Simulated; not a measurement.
**NO (nitric oxide) at 5 levels**

Aim: a comparison of 5 runs (U-r2SCAN/STO-3G, U-r2SCAN0/STO-3G, UB3LYP/STO-3G, RPA@PBE/STO-3G, UCCSDTQ/STO-3G) of NO (nitric oxide). 

The results are computed with an electronic-structure code.

43 further runs of the same task are left out: 3 that didn't finish, 40 set aside as unsound or not needed.

**Experimental background.**

Nitric oxide is a stable gaseous radical with a regular $^2\Pi$ ground state, the $^2\Pi_{1/2}$ component lying below $^2\Pi_{3/2}$ [1]. Its electric dipole moment is small, $0.15872 \pm 0.00002$ D, a value quoted from earlier work [1].

The rotational and fine-structure constants come from high-resolution spectroscopy, with $1\sigma$ uncertainties. A joint fit to several isotopologues gives $Y_{01} = 51111.1842 \pm 0.0011$ MHz for $^{14}$N$^{16}$O [1]. This Dunham coefficient is close to, but not identical with, the Born–Oppenheimer equilibrium rotational constant. The same fit gives an equilibrium spin-orbit constant of $3695477.03 \pm 0.21$ MHz [1]. For $^{14}$N$^{18}$O in its vibrational ground state, terahertz measurements at room temperature on gas enriched to 97% in $^{18}$O give $3691991.767 \pm 0.053$ MHz [1]. The two differ by about 3485 MHz, mostly because the second is averaged over zero-point vibration; a calculation at the equilibrium bond length is therefore better compared with the first.

The magnetic hyperfine constants of $^{14}$N, measured in $^{14}$N$^{18}$O ($v=0$), are $a = 84.214 \pm 0.039$ MHz for the nuclear spin-orbital term, $b_F = 22.425 \pm 0.14$ MHz for the Fermi contact term, and $c = -58.871 \pm 0.2$ MHz and $d = 112.585 \pm 0.011$ MHz for the dipolar terms [1]. For $^{17}$O, the joint fit gives $a = -173.0583 \pm 0.01$ MHz, $b_F = -35.460 \pm 0.11$ MHz, $c = 92.871 \pm 0.17$ MHz and $d = -206.1216 \pm 0.007$ MHz [1]. All four signs are reversed between the nuclei, as their magnetic moments have opposite signs.

The quadrupole coupling constants of $^{14}$N in $^{14}$N$^{18}$O are $eQq_1 = -1.837 \pm 0.027$ MHz (axial) and $eQq_2 = 23.76 \pm 0.74$ MHz (perpendicular) [1]. The corresponding $^{17}$O values are $-1.425 \pm 0.047$ MHz and $-30.02 \pm 1.6$ MHz [1].

At the nitrogen K-edge, the static soft X-ray absorption spectrum of the gas, recorded with a high-harmonic source, has a strong peak at 399.8 eV and weak peaks around 407.5 eV [2]. They are assigned, with the help of ab initio calculations, to excitation of a nitrogen 1s electron into the $2\pi$ orbital and into Rydberg orbitals, respectively [2]. The measured spectrum agrees well with a synchrotron reference [2].

Sources

[1] "Terahertz spectroscopy of N$^{18}$O and isotopic invariant fit of several nitric oxide isotopologs" (2014, arXiv:1412.4974)
[2] "Real-time observation of electronic, vibrational, and rotational dynamics in nitric oxide with attosecond soft X-ray pulses at 400 eV" (2019, arXiv:1904.10456)

The runs below aren't set against these values.

### Step 1. The structure to begin with

NO has 2 atoms, charge 0, and is taken as a doublet. SMILES: `[N]=O`. The O2–N1 distance was set to 1.444 Å, away from the relaxed value.

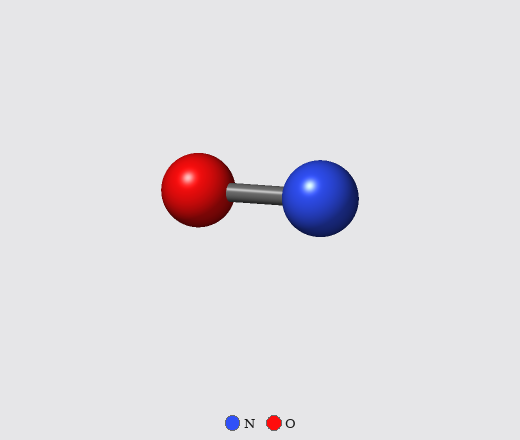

The structure, seen from a chosen angle (nitrogen blue, oxygen red).

### Step 2. A single-point energy at U-r2SCAN/STO-3G (run 1)

Input file molecule.yaml:

```yaml
crystal:
  periodic: [false, false, false]
  atoms:
    - symbol: N
      position_ang: [-0.735371, 0.269185, -0.371008]
    - symbol: O
      position_ang: [0.490230, -0.179450, 0.247330]
basis:
  gaussian:
    orbitals: STO-3G
magnetization:
  spin_polarized: true
  initial_magnetization: 1
hamiltonian:
  xc: {name: r2SCAN}
total_charge: 0
accuracy: high
```

Run with:

```console
$ dft run molecule.yaml --threads 1 --pin off --max-ram 2610MiB --events-out events.jsonl --progress --plain --runs-dir runs
```

The log of the run:

```text
Warning: RAYON_NUM_THREADS=1 ignored (pool sized by the plan → 1); use --threads N
Functional definition: r2SCAN
  name "r2SCAN"
  parameter k0 = 0.174
  parameter k1 = 0.065
  parameter a1 = 4.9479
  exchange = r2scan_x(k0 = k0, k1 = k1, a1 = a1)
  correlation = r2scan_c
149 factors; integrals over basis functions are off by at most 3.9e-8 eV
mean field evaluation 1: about -3484.2815 eV, gradient 8.3e0 eV
mean field evaluation 2: about -3477.2474 eV, gradient 3.5e1 eV
mean field evaluation 4: about -3484.5194 eV, gradient 5.5e0 eV
mean field evaluation 8: about -3484.6268 eV, gradient 1.7e0 eV
mean field evaluation 16: about -3484.6638 eV, gradient 3.8e-6 eV
mean field evaluation 32: about -3484.6638 eV, gradient 1.4e-6 eV
mean field -3484.66382683 eV, -128.0590336458 hartree, gradient 1.2e-8 eV, S^2 0.983865; 3 other end points of the search recorded, 0 dependent functions left out
reference -3484.66382699 eV, -128.0590336520 hartree; 8, 7 occupied and 2, 3 virtual orbitals, 149 factors
Total energy: -3484.66382699 eV, -128.0590336520 hartree
```

Wall time 3 s (1 thread of Arm Neoverse V1, shared host); peak memory 0.13 GiB.

### Step 3. The energy at U-r2SCAN0/STO-3G (run 2)

Input file input.yaml:

```yaml
crystal:
  periodic: [false, false, false]
  atoms:
    - {symbol: N, position_ang: [-0.735371, 0.269185, -0.371008]}
    - {symbol: O, position_ang: [0.490230, -0.179450, 0.247330]}
basis:
  gaussian: {orbitals: STO-3G}
hamiltonian: {xc: {name: r2SCAN0}}
accuracy: high
magnetization: {spin_polarized: true, initial_magnetization: 1}
```

Run with:

```console
$ dft run input.yaml --threads 1 --pin off --max-ram 2610MiB --events-out events.jsonl --progress --plain --runs-dir runs
```

The log of the run:

```text
Warning: RAYON_NUM_THREADS=1 ignored (pool sized by the plan → 1); use --threads N
Functional definition: r2SCAN0
  name "r2SCAN0"
  parameter a = 0.25
[... 3 set-up lines as earlier in the session ...]
  exchange = (1 - a)*r2scan_x(k0 = k0, k1 = k1, a1 = a1) + a*exact_x
[... 1 set-up line as earlier in the session ...]
149 factors; integrals over basis functions are off by at most 3.9e-8 eV
mean field evaluation 1: about -3483.5093 eV, gradient 3.3e0 eV
mean field evaluation 2: about -3483.3834 eV, gradient 6.7e0 eV
mean field evaluation 4: about -3483.6081 eV, gradient 3.1e-1 eV
mean field evaluation 8: about -3483.5820 eV, gradient 1.9e-1 eV
mean field evaluation 16: about -3484.0501 eV, gradient 1.8e-3 eV
mean field evaluation 32: about -3484.0501 eV, gradient 1.3e-4 eV
mean field -3484.05012658 eV, -128.0364805779 hartree, gradient 9.2e-8 eV, S^2 1.326721; 3 other end points of the search recorded, 0 dependent functions left out
reference -3484.05012671 eV, -128.0364805828 hartree; 8, 7 occupied and 2, 3 virtual orbitals, 149 factors
Total energy: -3484.05012671 eV, -128.0364805828 hartree
```

It took 3.3 s on 1 thread of Arm Neoverse V1, shared host; peak memory 0.13 GiB.

Runs 3 to 4 aren't shown in full; the table further down has their settings and results.

### Step 4. The energy at UCCSDTQ/STO-3G (run 5)

Input file input.yaml:

```yaml
crystal:
  periodic: [false, false, false]
  atoms:
    - {symbol: N, position_ang: [-0.735371, 0.269185, -0.371008]}
    - {symbol: O, position_ang: [0.490230, -0.179450, 0.247330]}
basis:
  gaussian: {orbitals: STO-3G}
magnetization: {spin_polarized: true, initial_magnetization: 1}
correlation: {method: ccsdtq, frozen_orbitals: {"N": 1, O: 1}}
accuracy: high
scf: {omitted_lower_state_checks: [cluster_reference, increment]}
```

Run with:

```console
$ dft run input.yaml --threads 1 --pin off --max-ram 2610MiB --events-out events.jsonl --progress --plain --runs-dir runs
```

The log of the run:

```text
Warning: RAYON_NUM_THREADS=1 ignored (pool sized by the plan → 1); use --threads N
[... 16 lines left out ...]
2 core orbitals not correlated: weight in the atoms' cores, before any rotation towards them, 1.000 or more for the frozen orbitals, at most 0.000 for the correlated occupied ones
[... 51 lines left out ...]
Total energy: -3473.40049430 eV, -127.6451138099 hartree
Checks for a lower state left out: cluster_reference, increment
```

Wall time 32 s (1 thread of Arm Neoverse V1, shared host); peak memory 0.27 GiB.

### Step 5. The series

```
run             level  frozen core orbitals  energy (Eh)   ⟨S²⟩  wall time
  1   U-r2SCAN/STO-3G                     –  -128.059034  0.984        3 s
  2  U-r2SCAN0/STO-3G                     –  -128.036481  1.327      3.3 s
  3     UB3LYP/STO-3G                     –  -128.087897  1.026      1.6 s
  4    RPA@PBE/STO-3G                     2  -127.711677  0.760        1 s
  5    UCCSDTQ/STO-3G                     2  -127.645114  1.670       32 s
```

### Step 6. Results

| quantity | value |
| --- | --- |
| run 5: total energy | -127.64511 Eh |
| run 5: correlation energy (2 core orbitals frozen) | -102.7 mEh |
| run 5: ⟨S²⟩ of the reference determinant | 1.670 |
| run 5: T1 diagnostic | 0.113 |

Totals of different functionals can't be ranked against each other. In runs 1, 2, 3, 4, 5 the basis is minimal, so the values are rough. Spin contamination of the reference: run 5 ⟨S²⟩ = 1.67, run 2 ⟨S²⟩ = 1.33, run 3 ⟨S²⟩ = 1.03, run 1 ⟨S²⟩ = 0.98. Where it is this large, the reference is a mixture of spin states, and values that rest on it are in doubt. All runs together took 40 s, the longest 32 s.
